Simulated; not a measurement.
# The first electron to leave Co⁷⁺

Co⁷⁺ stands in [Ar] 3d2. From which sub-shell is an electron easiest to take? Each removal is a run of its own. The parent's configuration is the lowest that an earlier search found at this level.

The numbers are computed with a radial shooting solver on a logarithmic mesh, Libxc functionals (scalar-relativistic Kohn-Sham, LDA (Slater exchange, Perdew-Wang correlation), spin-polarised, spherical densities, finite nucleus; open shells are filled with parallel spins first), except any that are marked as measured or tabulated.

## (1) The atom as given

| Item | Value |
| --- | --- |
| element | cobalt (Z = 27) |
| charge | +7 |
| electrons | 20 |
| configuration | [Ar] 3d2 |
| nuclear rms radius | 3.7875 fm |

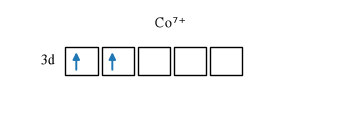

Occupation of the outer shells (arrows by Hund's rule).

In the logs a row gives level, spin channel, occupation and eigenvalue; Etot, Ekin, Encl (electron-nucleus), Eh (Hartree) and Exc are energies, all in hartree; err is the last residual, it the number of iterations.

## (2) The parent, Co⁷⁺

The parent was computed earlier with the same settings: E = -1375.189049 hartree. Its outer levels (eV):

| level | occupation | energy (eV) |
| --- | --- | --- |
| 2p up | 3 | -923.68 |
| 2p down | 3 | -922.26 |
| 3s up | 1 | -240.98 |
| 3s down | 1 | -237.79 |
| 3p up | 3 | -203.23 |
| 3p down | 3 | -200.09 |
| 3d up | 2 | -143.24 |
| 3d down | 0 | -139.99 |

## (3) Remove 3d: [Ar] 3d1

Input:

```text
Z 27
configuration [Ar] 3d1
relativity scalar-relativistic
functional lda,pw
spin polarised
nucleus finite rms 3.7875 fm
c 137.035999084
```

What it wrote:

```text
1s      1   1.0000        -285.22528867
2s      1   1.0000         -39.94812377
2p      1   3.0000         -35.24583633
3s      1   1.0000          -9.90069042
3p      1   3.0000          -8.50493693
3d      1   1.0000          -6.30831586
1s      2   1.0000        -285.22490703
2s      2   1.0000         -39.91081966
2p      2   3.0000         -35.21709740
3s      2   1.0000          -9.83749657
3p      2   3.0000          -8.44246910
3d      2   0.0000          -6.24249120
Etot -1369.4082125814832
Ekin 1387.1193325724198
Encl -3152.8153015850307
Eh 447.43926502491547
Exc -51.15150859378792
err 1.0468235739428514e-09
it 14
```

E − E(parent) = 157.30 eV.

## (4) Remove 3p: [Ne] 3s2 3p5 3d2

Settings, as their differences from step 3:

```diff
@@ -1,3 +1,3 @@
 Z 27
-configuration [Ar] 3d1
+configuration [Ne] 3s2 3p5 3d2
 relativity scalar-relativistic
```

What it wrote:

```text
1s      1   1.0000        -285.37276542
2s      1   1.0000         -39.95325485
2p      1   3.0000         -35.26697608
3s      1   1.0000          -9.95102573
3p      1   3.0000          -8.55594626
3d      1   2.0000          -6.34888748
1s      2   1.0000        -285.34660852
2s      2   1.0000         -39.85699448
2p      2   3.0000         -35.18168149
3s      2   1.0000          -9.75142523
3p      2   2.0000          -8.35902844
3d      2   0.0000          -6.15255038
Etot -1367.3364895334553
Ekin 1385.0137067516303
Encl -3148.467419110752
Eh 447.31100448516196
Exc -51.1937816594955
err 1.7323443204580532e-09
it 14
```

E − E(parent) = 213.68 eV.

## (5) Remove 3s: [Ne] 3s1 3p6 3d2

Input:

```text
Z 27
configuration [Ne] 3s1 3p6 3d2
relativity scalar-relativistic
functional lda,pw
spin polarised
nucleus finite rms 3.7875 fm
c 137.035999084
```

What it wrote:

```text
1s      1   1.0000        -285.36080588
2s      1   1.0000         -39.95865986
2p      1   3.0000         -35.26352462
3s      1   1.0000          -9.95968807
3p      1   3.0000          -8.56314311
3d      1   2.0000          -6.35740666
1s      2   1.0000        -285.32970676
2s      2   1.0000         -39.85795153
2p      2   3.0000         -35.18038177
3s      2   0.0000          -9.75664755
3p      2   3.0000          -8.36460912
3d      2   0.0000          -6.15989672
Etot -1365.94413072298
Ekin 1383.5288479150186
Encl -3145.5822782681116
Eh 447.274404220979
Exc -51.16510459086584
err 1.5948007637721047e-09
it 14
```

E − E(parent) = 251.57 eV.

## (6) Remove 2p: [He] 2s2 2p5 3s2 3p6 3d2

Input:

```text
Z 27
configuration [He] 2s2 2p5 3s2 3p6 3d2
relativity scalar-relativistic
functional lda,pw
spin polarised
nucleus finite rms 3.7875 fm
c 137.035999084
```

What it wrote:

```text
1s      1   1.0000        -288.12785428
2s      1   1.0000         -41.52705136
2p      1   3.0000         -37.06971268
3s      1   1.0000         -10.18872277
3p      1   3.0000          -8.80750147
3d      1   2.0000          -6.60264698
1s      2   1.0000        -287.95536992
2s      2   1.0000         -41.20518200
2p      2   2.0000         -36.72300354
3s      2   1.0000         -10.03661930
3p      2   3.0000          -8.65324231
3d      2   0.0000          -6.43737909
Etot -1339.900085107127
Ekin 1357.4423589929293
Encl -3074.593267648618
Eh 426.6639772903012
Exc -49.41315374173953
err 2.2347012687792165e-09
it 14
```

E − E(parent) = 960.26 eV.

## (7) All runs together

| case | final configuration | Δ-SCF (eV) | −ε of the level emptied (eV) |
| --- | --- | --- | --- |
| remove 3d | [Ar] 3d1 | 157.30 | 143.24 |
| remove 3p | [Ne] 3s2 3p5 3d2 | 213.68 | 200.09 |
| remove 3s | [Ne] 3s1 3p6 3d2 | 251.57 | 237.79 |
| remove 2p | [He] 2s2 2p5 3s2 3p6 3d2 | 960.26 | 922.26 |

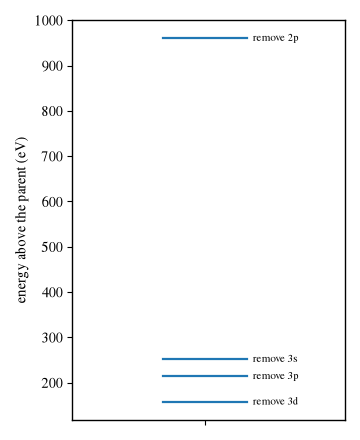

Cost of each removal (blue) and rearrangement (red).

**Reading.** Removal from 3d costs least (157.30 eV), ahead of 3p (213.68 eV). 3d is also the highest occupied level of the parent. NIST lists 158 eV (semi-empirical), between the same two configurations. Open shells are spherical and high-spin; term and fine-structure splittings are not resolved.

Run times: 5 timed runs behind this took 0.2 to 0.23 s of wall time each (median 0.21 s), on one thread (processor not recorded).
